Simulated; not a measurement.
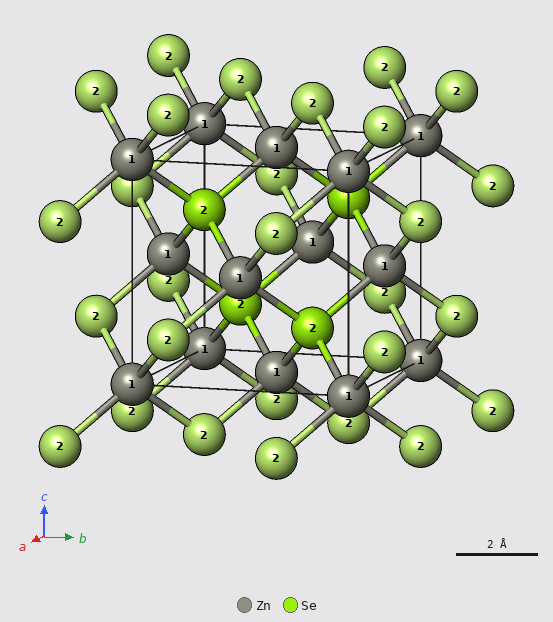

Fig. 1: The structure (ball-and-stick view of the cell 4 times as large as that of the calculation, set on its symmetry axes, seen slightly off an axis; neighbours outside the cell are drawn fainter; atoms are numbered from 1 in the order of the input). An atom can appear more than once, as a periodic image. Near neighbours in the periodic cell (some may lie outside the picture): Zn has 4 Se at 2.45 Å; Se has 4 Zn at 2.45 Å.

Single-point calculation, with input and output: ZnSe

- system: ZnSe (F-43m, 2 atoms in the cell)
- method: DFT PBEsol, scalar-relativistic, plane waves, PAW, no spin polarisation

The structure derives from a Materials Project entry. Figures and captions count atoms from 1; the log counts them from 0 in places.

**The program's output**
```
Engine: dft, aarch64-unknown-linux-gnu
Pseudopotentials: kind: paw
Pseudopotential: Zn, paw, valence charge 12, recommended cutoff 420 eV (normal), Zn.paw
Pseudopotential: Se, paw, valence charge 16, recommended cutoff 420 eV (normal), Se.paw
Functional definition: PBEsol
  exchange = pbesol_x
  correlation = pbesol_c
Crystal: 2 atoms, lattice volume = 45.448 Å³
Basis set: ecut = 420 eV, 893 PW (Γ), exchange–correlation on 54×54×54 points (8 copies of the dense FFT grid, shifted against one another)
Bands: 18, of which v1, the nominal top of the filled ones, is band 14 counted from 1 (13 counted from 0)
Symmetry: 24 space group operations
Space group: F-43m (ITA 216), of the structure as read, at distance tolerance 3.6e-5 Å
k-points: 16 of 216 (time reversal used)
Non-local potential: Zn, projectors of the file, l = 0: 2, l = 1: 2, l = 2: 3, l = 3: 1
Non-local potential: Se, projectors of the file, l = 0: 2, l = 1: 2, l = 2: 3, l = 3: 1
PAW form: soft (Blöchl's): semilocal exchange-correlation on the pseudo side does not see the compensation charge
PAW frozen core: Zn, regenerated for the run's functional, and the local potential with it (the file was generated under x = pbe(κ = 0.804, μ = 0.2195149727645171), c = pbe(β = 0.06672455060314922))
PAW frozen core: Se, regenerated for the run's functional, and the local potential with it (the file was generated under x = pbe(κ = 0.804, μ = 0.2195149727645171), c = pbe(β = 0.06672455060314922))
PAW one-centre angular grid: Zn, 590 points (default); XC on 64 Gauss nodes
PAW one-centre angular grid: Se, 590 points (default); XC on 64 Gauss nodes
Initial density: superposition of atomic densities (neutral atoms: chi_scale 0, normalization atom), corrected by the library's trained network
Initial wavefunctions: pseudopotential atomic-orbital guess
Functional: x = pbesol(κ = 0.804, μ = 0.12345679012345678), c = pbesol(β = 0.046)
SCF iter   1: F=—  HF=-8706.448544 eV  |F-HF|=—  |Δ(HF+E_count)|=         —  Δρ=3.72e-3  dr2=6.13e-3  ethr=1.77e-3  ⟨swp⟩=5.2  Hψ=1433  notcnv=0
preconditioner: auto → none  [insulator: Δε(μ)=1.143 eV  Ē_g=11.820 eV  σ=0.100 eV  W_gap=1.00  n_scr=14 (ndim 8)  ℏωp=23.4 eV  f_vac=0.121  D(μ)=0.00/eV (n_scr^D=0)  ε∞_Penn≈4.9]
SCF iter   2: F=—  HF=-8706.446371 eV  |F-HF|=—  |Δ(HF+E_count)|=   2.17e-3  Δρ=9.62e-4  dr2=2.55e-4  ethr=2.19e-5  ⟨swp⟩=2.0  Hψ=551  notcnv=0
SCF iter   3: F=—  HF=-8706.446326 eV  |F-HF|=—  |Δ(HF+E_count)|=   4.50e-5  Δρ=7.64e-4  dr2=1.53e-4  ethr=9.09e-7  ⟨swp⟩=2.0  Hψ=416  notcnv=0
SCF iter   4: F=—  HF=-8706.446308 eV  |F-HF|=—  |Δ(HF+E_count)|=   1.74e-5  Δρ=2.62e-4  dr2=2.02e-5  ethr=5.46e-7  ⟨swp⟩=2.0  Hψ=377  notcnv=0
SCF iter   5: F=—  HF=-8706.446311 eV  |F-HF|=—  |Δ(HF+E_count)|=   2.60e-6  Δρ=6.38e-5  dr2=1.18e-6  ethr=7.22e-8  ⟨swp⟩=2.2  Hψ=358  notcnv=0
SCF iter   6: F=-8706.446311 eV  HF=-8706.446311 eV  |F-HF|=2.28e-8  |Δ(HF+E_count)|=   7.33e-7  Δρ=8.65e-6  dr2=2.35e-8  ethr=3.57e-10  ⟨swp⟩=3.1  Hψ=1158  notcnv=0
SCF 1 converged in 6 iterations: F = -8706.446311 eV  dr2 = 2.35e-8
  greatest PAW one-centre occupation: 1.000 electrons in one spin orbital (limit 2), on the Se atom at site 1 (counted from 0), in its partial waves of l = 2
SCF converged after 6 iterations
Free energy (F): -8706.446311 eV
Harris-Foulkes:  -8706.446311 eV  (|F-HF|=2.28e-8)
Internal energy: -8706.446311 eV  (E = F + TS)
E sigma→0 (E₀):  -8706.446311 eV
Fermi energy:    7.260729 eV
--- Per-component energies (eV) ---
  E_band       = -385.553712
  E_kinetic    = 250.039572
  E_local      = -4392.643130  (includes V_loc(G=0)·N_el)
  E_nonlocal   = 22.781839
  E_hartree    = 2031.705831
  E_xc         = -238.910471
  E_vxc        = -150.496161  (∫ρ·V_xc dr)
  E_paw        = -3658.977997  (= ΣΔE_a)
  E_vpaw       = -178.650353  (= ΣTr[D̂ρ^β])
  E_aug_tail   = -0.000893  (compensation charges beyond the density's cutoff)
  E_ewald      = -2722.246868
  E_core_change = 1.805805  (= ΣΔE_core)
  E_smearing   = -0.000000  (= −TS)
  E_closure    = 0.000000  (closes the sum)
  Σ components = -8706.446311   (vs F -8706.446311, Δ=0.00e0)
--- Forces (eV/Å), atoms counted from 1 ---
  atom   1  Zn    -0.00000000     0.00000000    -0.00000000
  atom   2  Se     0.00000000     0.00000000    -0.00000000
  max |Σ_I F_I| component: 1.90e-16 eV/Å
--- Stress (GPa, compression-positive) ---
       -1.023000      -0.000000       0.000000
        0.000000      -1.023000       0.000000
       -0.000000       0.000000      -1.023000
  P = ⅓ Tr σ = -1.0230 GPa (-10.230 kbar)
--- Band table (eV; the first three rows and the last of 16) ---
  k-point 0: bands = ["-40.2393", "-40.2393", "-40.2393", "-40.2348", "-40.2348", "-6.6261", "0.1058", "0.1058", "0.1058", "0.4783", "0.4783", "6.6705", "6.6705", "6.6705", "7.8417", "12.4125", "12.4125", "12.4125"]
  k-point 1: bands = ["-40.2393", "-40.2393", "-40.2393", "-40.2348", "-40.2348", "-6.4498", "0.1202", "0.1325", "0.1325", "0.4764", "0.4764", "4.7287", "6.4146", "6.4146", "9.1333", "12.4542", "12.8174", "12.8174"]
  k-point 2: bands = ["-40.2393", "-40.2392", "-40.2392", "-40.2348", "-40.2348", "-6.0535", "0.1774", "0.1774", "0.2709", "0.4846", "0.4846", "2.5682", "5.9827", "5.9827", "9.2584", "13.0834", "13.0834", "14.1182"]
  k-point 15: bands = ["-40.2394", "-40.2391", "-40.2390", "-40.2348", "-40.2347", "-5.5519", "0.1998", "0.3233", "0.3961", "0.4923", "0.7500", "1.9262", "4.0088", "4.0762", "11.0138", "11.4220", "14.8450", "15.1725"]
```

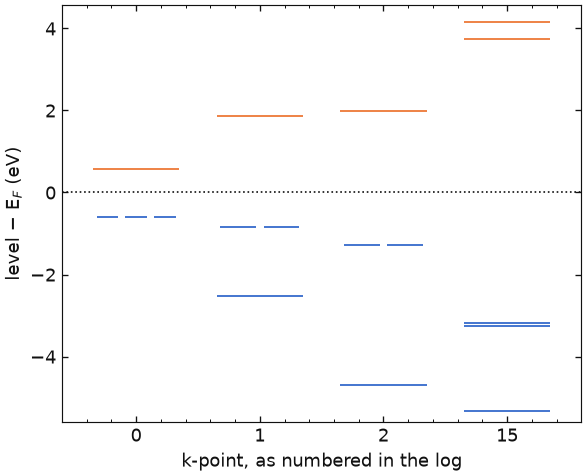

Fig. 2: Kohn–Sham levels near the Fermi level (dotted) at the few k-points that the log prints; levels within 0.02 eV of each other stand side by side. Among these points the highest filled and lowest empty levels are 1.17 eV apart, which is the gap on the mesh.

This output came from the following input.

**Input**
```yaml
crystal:
  lattice:
    - [0.0, 2.8324425407, 2.8324425407]
    - [2.8324425407, 0.0, 2.8324425407]
    - [2.8324425407, 2.8324425407, 0.0]
  atoms:
    - { symbol: Zn, position: [0.0, 0.0, 0.0] }
    - { symbol: Se, position: [0.75, 0.75, 0.75] }
basis:
  ecutwfc: 420
kpoints:
  mp_grid: { grid: [6, 6, 6] }
hamiltonian:
  xc: pbesol
scf:
  occupations: { method: gaussian, width: 0.1 }
output:
  forces: true
  stress: true
  eigenvalues: true
```

Launched with:
```bash
dft run input.yaml --threads 8 --pin off --max-ram 16384MiB --backend cpu --events-out ev --progress --plain --runs-dir out
```

**Key numbers**

```csv
quantity,value
outcome,converged
space group (tolerance 0.01 Å),F-43m (216)
electrons treated,28
free energy,−8706.4463 eV
Fermi energy,7.261 eV
gap on the k-point mesh,1.17 eV
pressure,−1.02 GPa
largest force (length of the vector),under 0.001 eV/Å
hardware,"8 threads of Arm Neoverse V1, 24 GiB of memory available, shared host"
peak memory,0.35 GiB
```

The PBEsol single point behind this (2 atoms in its input) took 0.44 s of wall time on 8 threads of Arm Neoverse V1. The machine was shared with other jobs. The program was a development build.
